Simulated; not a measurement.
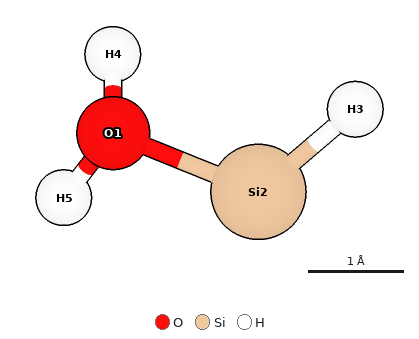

The structure as given in the input (ball-and-stick view, seen at a tilt; atoms are numbered from 1 in the order of the input).

**Run report: SiH₃O, geometry relaxation**

SiH₃O, multiplicity 2, computed with UKS PBE-D4/def2-SVP.

Figures and captions count atoms from 1; the log counts them from 0 in places.

What the program printed
```
Functional definition: PBE
  name "PBE"
  cite "Perdew, Burke & Ernzerhof, Phys. Rev. Lett. 77, 3865 (1996) doi:10.1103/PhysRevLett.77.3865"
  parent pbe
  parameter kappa = 0.804
  parameter beta = 0.06672455060314922
  exchange = pbe_x(kappa = kappa, mu = beta*pi^2/3)
  correlation = pbe_c(beta = beta)
513 factors; their error is unknown
mean field evaluation 1: about -9955.2605 eV, gradient 3.0e1 eV
mean field evaluation 2: about -9950.9528 eV, gradient 4.7e1 eV
mean field evaluation 4: about -9958.8114 eV, gradient 1.8e0 eV
mean field evaluation 8: about -9958.8067 eV, gradient 3.2e-2 eV
mean field evaluation 16: about -9958.8067 eV, gradient 5.7e-5 eV
mean field -9958.80666833 eV, -365.9793947396 hartree, gradient 5.7e-5 eV, S^2 0.755852; 1 other end points of the search recorded, 0 dependent functions left out
the calculation of the forces begins
reference -9958.80669594 eV, -365.9793957540 hartree; 13, 12 occupied and 34, 35 virtual orbitals, 513 factors
relax step   1: F+E_penalty+E_count = -9958.86276961 eV  Δ(F+E_penalty+E_count) = +0.000e0 eV  max|allowed force component| = 7.650e0 eV/Å  Δτ_max = 0.0000 Å  (38 SCF iters, accepted)
these checks for a lower state are left out or cut short: starts, cluster_reference, orbital_swaps, neighbouring_geometries, increment
513 factors; their error is unknown
mean field -9959.94377831 eV, -366.0211827607 hartree, gradient 1.1e-5 eV, S^2 0.755181; 0 other end points of the search recorded, 0 dependent functions left out
the calculation of the forces begins
reference -9959.94380593 eV, -366.0211837756 hartree; 13, 12 occupied and 34, 35 virtual orbitals, 513 factors
relax step   2: F+E_penalty+E_count = -9959.99976817 eV  Δ(F+E_penalty+E_count) = -1.137e0 eV  max|allowed force component| = 4.267e0 eV/Å  Δτ_max = 0.1915 Å  (34 SCF iters, accepted)
these checks for a lower state are left out or cut short: starts, cluster_reference, orbital_swaps, neighbouring_geometries, increment
513 factors; their error is unknown
mean field evaluation 32: about -9960.4776 eV, gradient 1.9e-3 eV
mean field -9960.47762952 eV, -366.0408014308 hartree, gradient 9.4e-6 eV, S^2 0.754873; 0 other end points of the search recorded, 0 dependent functions left out
the calculation of the forces begins
reference -9960.47765728 eV, -366.0408024508 hartree; 13, 12 occupied and 34, 35 virtual orbitals, 513 factors
relax step   3: F+E_penalty+E_count = -9960.53329322 eV  Δ(F+E_penalty+E_count) = -5.335e-1 eV  max|allowed force component| = 1.038e0 eV/Å  Δτ_max = 0.1944 Å  (30 SCF iters, accepted)
these checks for a lower state are left out or cut short: starts, cluster_reference, orbital_swaps, neighbouring_geometries, increment
513 factors; their error is unknown
mean field -9960.59604434 eV, -366.0451530951 hartree, gradient 2.2e-5 eV, S^2 0.754668; 0 other end points of the search recorded, 0 dependent functions left out
the calculation of the forces begins
reference -9960.59607180 eV, -366.0451541041 hartree; 13, 12 occupied and 34, 35 virtual orbitals, 513 factors
relax step   4: F+E_penalty+E_count = -9960.65149658 eV  Δ(F+E_penalty+E_count) = -1.182e-1 eV  max|allowed force component| = 3.772e-1 eV/Å  Δτ_max = 0.2000 Å  (34 SCF iters, accepted)
these checks for a lower state are left out or cut short: starts, cluster_reference, orbital_swaps, neighbouring_geometries, increment
513 factors; their error is unknown
mean field -9960.61403569 eV, -366.0458142651 hartree, gradient 2.1e-5 eV, S^2 0.754560; 0 other end points of the search recorded, 0 dependent functions left out
the calculation of the forces begins
reference -9960.61406305 eV, -366.0458152703 hartree; 13, 12 occupied and 34, 35 virtual orbitals, 513 factors
relax step   5: F+E_penalty+E_count = -9960.67019213 eV  Δ(F+E_penalty+E_count) = -1.870e-2 eV  max|allowed force component| = 2.857e-1 eV/Å  Δτ_max = 0.1460 Å  (29 SCF iters, accepted)
these checks for a lower state are left out or cut short: starts, cluster_reference, orbital_swaps, neighbouring_geometries, increment
513 factors; their error is unknown
mean field -9960.61891412 eV, -366.0459935438 hartree, gradient 2.3e-5 eV, S^2 0.754673; 0 other end points of the search recorded, 0 dependent functions left out
the calculation of the forces begins
reference -9960.61894156 eV, -366.0459945524 hartree; 13, 12 occupied and 34, 35 virtual orbitals, 513 factors
relax step   6: F+E_penalty+E_count = -9960.67447845 eV  Δ(F+E_penalty+E_count) = -4.286e-3 eV  max|allowed force component| = 4.318e-1 eV/Å  Δτ_max = 0.0841 Å  (28 SCF iters, accepted)
these checks for a lower state are left out or cut short: starts, cluster_reference, orbital_swaps, neighbouring_geometries, increment
513 factors; their error is unknown
mean field evaluation 64: about -9960.6230 eV, gradient 2.0e-5 eV
mean field -9960.62295071 eV, -366.0461418857 hartree, gradient 2.0e-5 eV, S^2 0.754659; 0 other end points of the search recorded, 0 dependent functions left out
the calculation of the forces begins
reference -9960.62297790 eV, -366.0461428850 hartree; 13, 12 occupied and 34, 35 virtual orbitals, 513 factors
relax step   7: F+E_penalty+E_count = -9960.67867507 eV  Δ(F+E_penalty+E_count) = -4.197e-3 eV  max|allowed force component| = 2.207e-1 eV/Å  Δτ_max = 0.0819 Å  (28 SCF iters, accepted)
these checks for a lower state are left out or cut short: starts, cluster_reference, orbital_swaps, neighbouring_geometries, increment
513 factors; their error is unknown
mean field -9960.62585176 eV, -366.0462484974 hartree, gradient 2.4e-5 eV, S^2 0.754636; 0 other end points of the search recorded, 0 dependent functions left out
the calculation of the forces begins
reference -9960.62587899 eV, -366.0462494983 hartree; 13, 12 occupied and 34, 35 virtual orbitals, 513 factors
relax step   8: F+E_penalty+E_count = -9960.68166607 eV  Δ(F+E_penalty+E_count) = -2.991e-3 eV  max|allowed force component| = 6.704e-2 eV/Å  Δτ_max = 0.0239 Å  (30 SCF iters, accepted)
these checks for a lower state are left out or cut short: starts, cluster_reference, orbital_swaps, neighbouring_geometries, increment
513 factors; their error is unknown
mean field -9960.62624349 eV, -366.0462628932 hartree, gradient 2.3e-5 eV, S^2 0.754637; 0 other end points of the search recorded, 0 dependent functions left out
the calculation of the forces begins
reference -9960.62627074 eV, -366.0462638947 hartree; 13, 12 occupied and 34, 35 virtual orbitals, 513 factors
relax step   9: F+E_penalty+E_count = -9960.68203599 eV  Δ(F+E_penalty+E_count) = -3.699e-4 eV  max|allowed force component| = 1.374e-2 eV/Å  Δτ_max = 0.0140 Å  (30 SCF iters, accepted)
513 factors; their error is unknown
mean field evaluation 96: about -9960.6262 eV, gradient 4.8e-5 eV
```

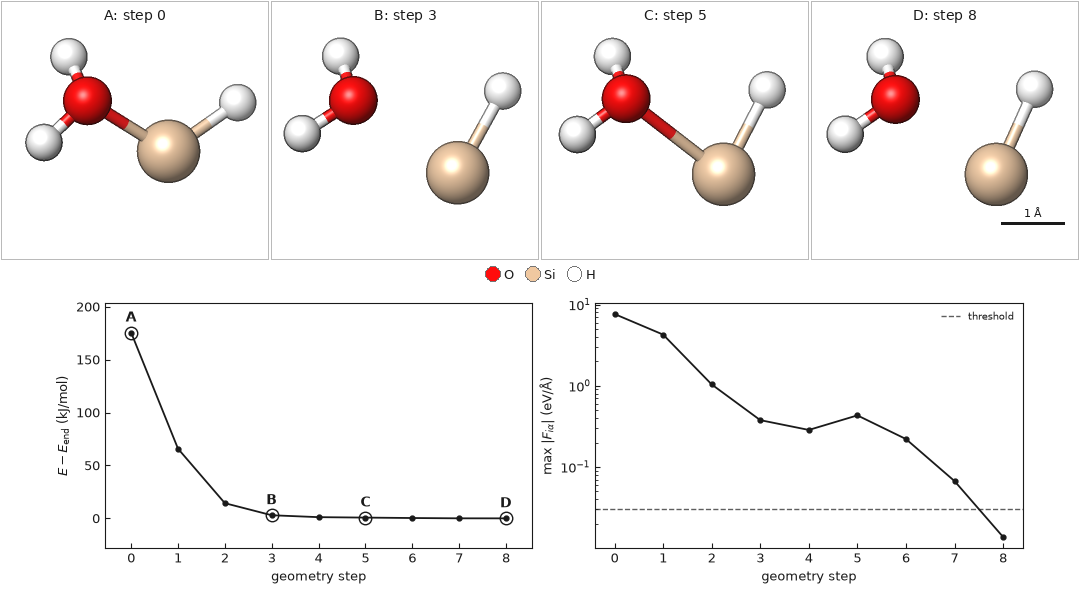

Frames of the relaxation (ball-and-stick view, seen at a tilt) above the curves, on which the letters mark them (the first geometry is step 0 here and step 1 in the log).

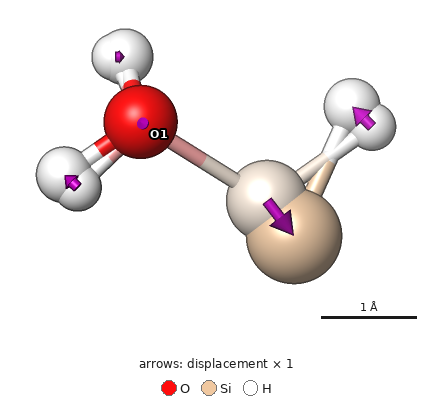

Start (faint) and end (solid) with the displacements as pink arrows, at true length (ball-and-stick view, seen at a tilt). The two geometries are laid on each other by the best rigid fit. The largest move after the best rigid fit is that of Si2, 0.47 Å. By element the largest moves are Si 0.47 Å, H 0.30 Å, O 0.08 Å. Among the contacts that change: O1–Si2 1.652 → 2.133 Å, Si2–H3 1.420 → 1.558 Å, O1–H4 0.970 → 0.978 Å. Among the angles that change: H4–O1–H5 110.5° → 105.4°. The energy falls by 175.5 kJ/mol in 8 geometry steps. The largest force component goes from 7.6 to 0.014 eV/Å. (Atoms are counted from 1 in the order of the input.)

```
mean field -9960.62624349 eV, -366.0462628932 hartree, gradient 2.3e-5 eV, S^2 0.754637; 2 other end points of the search recorded, 0 dependent functions left out
the calculation of the forces begins
reference -9960.62627074 eV, -366.0462638947 hartree; 13, 12 occupied and 34, 35 virtual orbitals, 513 factors
Total energy: -9960.68206324 eV, -366.0483142314 hartree
Atom 0 at     0.106789     0.374929    -0.584373 Å, force    -0.013736     0.003013    -0.004776 eV/Å
Atom 1 at     0.845337    -0.456854     1.236180 Å, force    -0.001670     0.000670    -0.003733 eV/Å
Atom 2 at     0.494052    -1.820111     0.569551 Å, force    -0.000245     0.000150     0.002385 eV/Å
Atom 3 at    -0.694828    -0.131839    -0.824943 Å, force     0.010031    -0.000360     0.001843 eV/Å
Atom 4 at    -0.207457     1.280825    -0.392170 Å, force     0.005620    -0.003474     0.004280 eV/Å
Dipole moment:    -0.597637     0.377564    -0.582232 e Å
```

Trajectory as extended XYZ (Å, eV, eV/Å), 9 frames, from step=1 to step=9
```
5
Properties=species:S:1:pos:R:3:forces:R:3 step=1 energy=-9958.86277
O     0.0620    0.3335   -0.5200   -1.4350   1.3350  -5.7003
Si    0.6178   -0.4461    0.8267    2.9966   0.2210   7.6499
H     0.6961   -1.8629    0.7727   -0.2457  -2.2999  -1.3531
H    -0.7832   -0.0384   -0.8172   -1.1555   0.1328  -0.7619
H    -0.0488    1.2608   -0.2580   -0.1605   0.6111   0.1654
5
Properties=species:S:1:pos:R:3:forces:R:3 step=2 energy=-9959.99977
O     0.0624    0.2965   -0.5061   -1.3044   1.0518  -3.3050
Si    0.6304   -0.3855    1.0079    1.6232  -0.9747   4.2672
H     0.6836   -1.8660    0.6394   -0.1548  -0.1789  -0.5674
H    -0.8079   -0.0597   -0.8057   -0.0253   0.2850  -0.2014
H    -0.0246    1.2617   -0.3312   -0.1387  -0.1832  -0.1935
5
Properties=species:S:1:pos:R:3:forces:R:3 step=3 energy=-9960.53329
O     0.0568    0.2634   -0.5103   -0.4500   0.9115  -1.0384
Si    0.6773   -0.3803    1.1965    0.4377  -0.9818   0.9337
H     0.6541   -1.8121    0.5245    0.0170   0.2756   0.2828
H    -0.8211   -0.0619   -0.8093    0.0942   0.0199   0.0466
H    -0.0232    1.2378   -0.3972   -0.0989  -0.2253  -0.2246
5
Properties=species:S:1:pos:R:3:forces:R:3 step=4 energy=-9960.65150
O     0.0729    0.3996   -0.5733   -0.0340  -0.3772  -0.1298
Si    0.8272   -0.5036    1.2376    0.0776   0.3554   0.2398
H     0.5760   -1.9040    0.6352   -0.1150  -0.0510  -0.2784
H    -0.7385   -0.0757   -0.8499    0.0631   0.0927   0.0198
H    -0.1936    1.3306   -0.4453    0.0082  -0.0199   0.1486
5
Properties=species:S:1:pos:R:3:forces:R:3 step=5 energy=-9960.67019
O     0.0996    0.3746   -0.6000    0.0913  -0.0084   0.1889
Si    0.8605   -0.4780    1.2804   -0.1248   0.0939  -0.2857
H     0.4994   -1.8066    0.5580    0.0176  -0.0825   0.0622
H    -0.7096   -0.1256   -0.8289    0.0298  -0.0021   0.0412
H    -0.2060    1.2825   -0.4053   -0.0139  -0.0010  -0.0066
5
Properties=species:S:1:pos:R:3:forces:R:3 step=6 energy=-9960.67448
O     0.0889    0.3510   -0.5793    0.4159  -0.1489  -0.0659
Si    0.8020   -0.4412    1.2326    0.0362  -0.1517   0.0710
H     0.5464   -1.8319    0.5692    0.0068   0.0737   0.0388
H    -0.7342   -0.0995   -0.8262   -0.3302  -0.2048  -0.0896
H    -0.1593    1.2685   -0.3920   -0.1288   0.4318   0.0456
5
Properties=species:S:1:pos:R:3:forces:R:3 step=7 energy=-9960.67867
O     0.1150    0.3767   -0.5692    0.1378  -0.0326  -0.0825
Si    0.8490   -0.4561    1.2289    0.0459   0.0315   0.0990
H     0.4724   -1.8022    0.5507   -0.0087  -0.0620  -0.0123
H    -0.6720   -0.1470   -0.8019   -0.1600  -0.1577  -0.0841
H    -0.2205    1.2755   -0.4043   -0.0150   0.2207   0.0800
5
Properties=species:S:1:pos:R:3:forces:R:3 step=8 energy=-9960.68167
O     0.1065    0.3776   -0.5843    0.0670  -0.0286   0.0110
Si    0.8458   -0.4568    1.2355    0.0042   0.0169  -0.0020
H     0.4878   -1.8149    0.5639   -0.0025  -0.0162  -0.0003
H    -0.6882   -0.1421   -0.8181   -0.0256   0.0443  -0.0029
H    -0.2080    1.2831   -0.3928   -0.0431  -0.0164  -0.0058
5
Properties=species:S:1:pos:R:3:forces:R:3 step=9 energy=-9960.68204
O     0.1068    0.3749   -0.5844   -0.0137   0.0030  -0.0048
Si    0.8453   -0.4569    1.2362   -0.0017   0.0007  -0.0037
H     0.4941   -1.8201    0.5696   -0.0002   0.0001   0.0024
H    -0.6948   -0.1318   -0.8249    0.0100  -0.0004   0.0018
H    -0.2075    1.2808   -0.3922    0.0056  -0.0035   0.0043
```

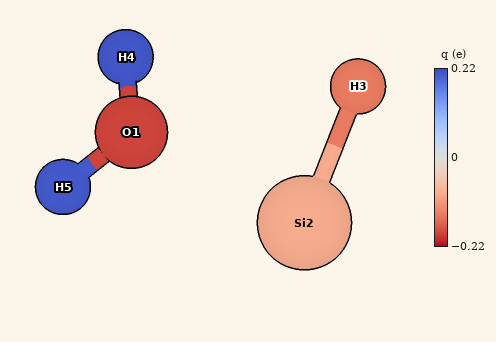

Mulliken charges, as the colour of each atom (ball-and-stick view, seen on its broad side; atoms are numbered from 1 in the order of the input). By element: O −0.19, Si −0.09 and H −0.14 to +0.21 e.

This output came from the following input.

Input
```yaml
crystal:
  periodic: [false, false, false]
  atoms:
    - {symbol: O, position_ang: [0.061966, 0.333479, -0.519970]}
    - {symbol: Si, position_ang: [0.617759, -0.446062, 0.826694]}
    - {symbol: H, position_ang: [0.696106, -1.862871, 0.772712]}
    - {symbol: H, position_ang: [-0.783150, -0.038431, -0.817228]}
    - {symbol: H, position_ang: [-0.048788, 1.260834, -0.257963]}
basis:
  gaussian: {orbitals: def2-SVP}
magnetization: {spin_polarized: true, initial_magnetization: 1}
hamiltonian: {xc: pbe, dispersion: d4}
relax: {f_tol: 0.03, max_steps: 250}
```

Run as:
```bash
dft run in.yaml --threads 2 --pin off --events-out ev --progress --plain --max-ram 4352MiB
```

Results in brief

- outcome: converged
- total energy: −9960.6821 eV
- mean-field energy: −9960.6263 eV
- dispersion energy: −0.0558 eV
- ⟨S²⟩: 0.755
- SCF solution under orbital rotations: stable
- largest force (length of the vector) at the end: 0.015 eV/Å
- dipole moment: 4.40 D
- hardware: 2 threads of Arm Neoverse N1, 23 GiB of memory available, shared host
- wall time: 11 s (CPU time 21 s)
- peak memory: 0.11 GiB
